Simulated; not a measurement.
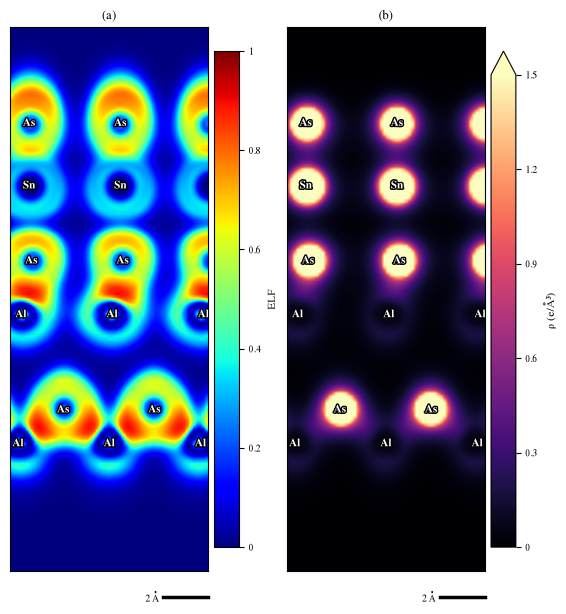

AlSnAs$_{2}$ (interface cell). (a) electron localisation function; (b) valence electron density on the (100) plane of the calculation cell, a cut from vacuum to vacuum.

Computed without spin polarisation.

These are results of DFT PBEsol, scalar-relativistic, plane waves, PAW, not measurements.

Core electrons are frozen (PAW), and the valence fields are smoothed inside the atomic spheres.

The calculation's input:

```
crystal:
  lattice:
    - [4.0125456551, 0.0, 0.0]
    - [0.0, 4.0125456551, 0.0]
    - [0.0, 0.0, 30.489183066]
  atoms:
    - { symbol: As, position: [0.0, 0.5, 0.2459888802] }
    - { symbol: Al, position: [0.5, 0.5, 0.292518468] }
    - { symbol: As, position: [0.5, 0.0, 0.3390480558] }
    - { symbol: Al, position: [0.0, 0.0, 0.3855776437] }
    - { symbol: As, position: [0.0, 0.5, 0.4321072315] }
    - { symbol: Al, position: [0.5, 0.5, 0.4786368193] }
    - { symbol: Sn, position: [0.5, 0.5, 0.5662088607] }
    - { symbol: As, position: [0.0, 0.0, 0.5662088607] }
    - { symbol: Sn, position: [0.995703296, 0.995703296, 0.6601099902] }
    - { symbol: As, position: [0.495703296, 0.495703296, 0.6601099902] }
    - { symbol: Sn, position: [0.491406592, 0.491406592, 0.7540111198] }
    - { symbol: As, position: [0.991406592, 0.991406592, 0.7540111198] }
basis:
  ecutwfc: 420
kpoints:
  mp_grid: { grid: [9, 9, 1] }
hamiltonian:
  xc: pbesol
scf:
  occupations: { method: gaussian, width: 0.1 }
output:
  forces: true
  eigenvalues: true
  populations: true
  write_density: true
  write_potential: true
  elf: true
  volumetric_format: npy
relax:
  adjacent_minimum: "off"
  f_tol: 0.03
  max_steps: 70
efield:
  axis: 3
  dipole_correction: true
  ramp_width: 0.04
```

Launched as:

```sh
dft run input.yaml --threads 4 --pin off --max-ram 10240MiB --backend cpu --events-out ev --progress --plain --runs-dir out
```

The fields are those of the run's last geometry, not of the input's.

### What does the map show?

- The plane passes through Al, As and Sn nuclei.
- Al–As (2.41 Å): ρ is about 0.5 e/Å³ halfway; the ELF is about 0.85 at the midpoint.
- Sn–As (2.75 Å): ρ at the midpoint is about 0.36 e/Å³; the ELF peaks at about 0.70 between the atoms.
- Al–As (2.50 Å): the density is about 0.43 e/Å³ at the midpoint; the ELF peaks at about 0.90 between the atoms.
- The density dies away to nearly zero in the vacuum.

Time and hardware: the PBEsol relaxation behind this (12 atoms in its input) took 14 min (wall time) on 4 threads of Intel Xeon 6975P-C (Granite Rapids), with a peak memory of 2 GiB. The host was shared, so the time is rough. The program was a development build.
